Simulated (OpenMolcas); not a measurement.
# TM/ANO-R1 (sfX2C) run of SeO2 (selenium dioxide)

Aim: the vertical ionisation energy of SeO2 (selenium dioxide) at TM/ANO-R1 (sfX2C), from 2 runs. 

Program for the calculation: OpenMolcas 26.06.

**Experimental background.**

From NIST CCCBDB, for the gas: dipole moment 2.62 D.

The results are compared with them further down.

### 1 The structure to begin with

The species is SeO2 (3 atoms), meant as a singlet with charge 0. As SMILES, `O=[Se]=O`. Geometry: relaxed at PBE0-D4/def2-TZVP.

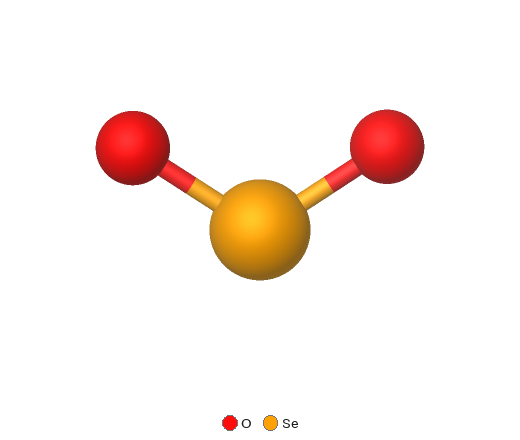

The structure, seen from a chosen angle (oxygen red, selenium orange).

### 2 Energy and gradient at TM/ANO-R1 (sfX2C)

File job.input:

```
>>> EXPORT MOLCAS_PRINT=2
&gateway
coord
3
bohr
O      0.85037676    -2.44031673     0.17922163
Se    -0.97487191    -0.12793446    -0.49372874
O      0.12449516     2.56827008     0.31452602
basis=ANO-R1
group=NoSym
&seward
&scf
ksdft=2
1.0 MGGA_X_TM
1.0 MGGA_C_TM
prorbitals=1 1
&alaska
```

The run is started by

```bash
$ export MOLCAS_MEM=1860
$ pymolcas job.input > job.log
```

What it wrote:

```text
--- Start Module: gateway ---
[...]
--- Stop Module: gateway /rc=_RC_ALL_IS_WELL_ ---
[...]
      Basis functions           67
[...]
--- Start Module: scf ---
[...]
       Convergence after  15 Iterations
[...]
::    Total KS-DFT energy                           -2579.8096564865
[...]
      Total spin, S                                     0.0000000000
[...]
      Total electronic charge=   50.000000
      Total            charge=   -0.000000
[...]
      Dipole Moment (debye):
      Origin of the operator (angstrom)=   -0.2947   -0.0387   -0.1492
                   X= -2.3287E+00               Y= -3.0560E-01               Z= -1.1794E+00           Total=  2.6281E+00
      Quadrupole Moment (debye*angstrom):
[...]
--- Stop Module: scf /rc=_RC_ALL_IS_WELL_ ---
[...]
--- Start Module: alaska ---
[...]
 *              Molecular gradients               *
 **************************************************
  Irreducible representation: a
 ------------------------------------------------------------------------------------------
                              X                       Y                       Z
 ------------------------------------------------------------------------------------------
  O1               -1.86106126743404E-02    2.85861253909836E-02   -6.36799184526815E-03
  SE2               2.83987497996563E-02    3.73499408472622E-03    1.43836587554986E-02
  O3               -9.78813712529458E-03   -3.23211194758102E-02   -8.01566691023936E-03
 ------------------------------------------------------------------------------------------
--- Stop Module: alaska /rc=_RC_ALL_IS_WELL_ ---
[...]
```

Wall time 28 s (1 thread of Arm Neoverse V2, shared host); peak memory 0.45 GiB.

### 3 The doublet cation

File job.input:

```
* O2Se Kohn-Sham DFT

&GATEWAY
  Coord
  3
  bohr
  O      0.85037676    -2.44031673     0.17922163
  Se    -0.97487191    -0.12793446    -0.49372874
  O      0.12449516     2.56827008     0.31452602
  Basis
  ANO-R1
  Group
  NoSym

&SEWARD

&SCF
  UHF
  Charge
  1
  Spin
  2
  KSDFT
  2
  1.0 MGGA_X_TM
  1.0 MGGA_C_TM
  PrOrbitals
  1 1

&ALASKA
```

The run is started by

```bash
$ export MOLCAS_MEM=1860
$ pymolcas job.input > job.log
```

What it wrote:

```text
--- Start Module: gateway ---
[...]
--- Stop Module: gateway /rc=_RC_ALL_IS_WELL_ ---
[...]
      Basis functions           67
[...]
--- Start Module: scf ---
[...]
       Convergence after  25 Iterations
[...]
::    Total KS-DFT energy                           -2579.3992289170
[...]
      Total spin, S                                     0.5044928030
[...]
      Total electronic charge=   49.000000
      Total            charge=    1.000000
[...]
      Dipole Moment (debye):
      Origin of the operator (angstrom)=   -0.2947   -0.0387   -0.1492
                   X= -1.3271E+00               Y= -1.7423E-01               Z= -6.7214E-01           Total=  1.4978E+00
      Center of Charge (angstrom)
[...]
--- Stop Module: scf /rc=_RC_ALL_IS_WELL_ ---
[...]
--- Start Module: alaska ---
[...]
 *              Molecular gradients               *
 **************************************************
  Irreducible representation: a
 ------------------------------------------------------------------------------------------
                              X                       Y                       Z
 ------------------------------------------------------------------------------------------
  O1               -2.58711724355187E-02    5.62329008288280E-02   -7.22696559346225E-03
  SE2               3.47822234723694E-02    4.56709060233784E-03    1.76160842361028E-02
  O3               -8.91105103683110E-03   -6.07999914311463E-02   -1.03891186426459E-02
 ------------------------------------------------------------------------------------------
--- Stop Module: alaska /rc=_RC_ALL_IS_WELL_ ---
[...]
```

Wall time 36 s (1 thread of Arm Neoverse V2, shared host); peak memory 0.45 GiB.

### 4 Summary of results

Level: TM/ANO-R1 (sfX2C).

```
                                          quantity           value
                        singlet SeO2: total energy  -2579.80966 Eh
                       singlet SeO2: dipole moment          2.63 D
                         singlet SeO2: HOMO energy        -7.30 eV
                         singlet SeO2: LUMO energy        -4.39 eV
                       singlet SeO2: HOMO–LUMO gap         2.90 eV
            singlet SeO2: largest force on an atom      1.785 eV/Å
                      doublet cation: total energy  -2579.39923 Eh
doublet cation: HOMO energy (highest over α and β)       -15.78 eV
 doublet cation: LUMO energy (lowest over α and β)       -15.06 eV
                              doublet cation: ⟨S²⟩           0.759
          doublet cation: largest force on an atom      3.205 eV/Å
vertical ionisation energy (to the doublet cation)       11.168 eV
```

In words: The vertical ionisation energy comes to 11.17 eV (258 kcal/mol). The largest force (singlet SeO2) is 1.78 eV/Å: the shape isn't a stationary point for this species at this level. −ε(HOMO) before ionisation, 7.30 eV, is 3.87 eV below this ionisation energy. Mulliken charges (singlet SeO2) run from -0.37 on O1 to +0.75 on Se2; they depend strongly on the basis. At TM/ANO-R1: The measured dipole moment is 2.62 D (NIST CCCBDB); the computed value is within 0.01 D.
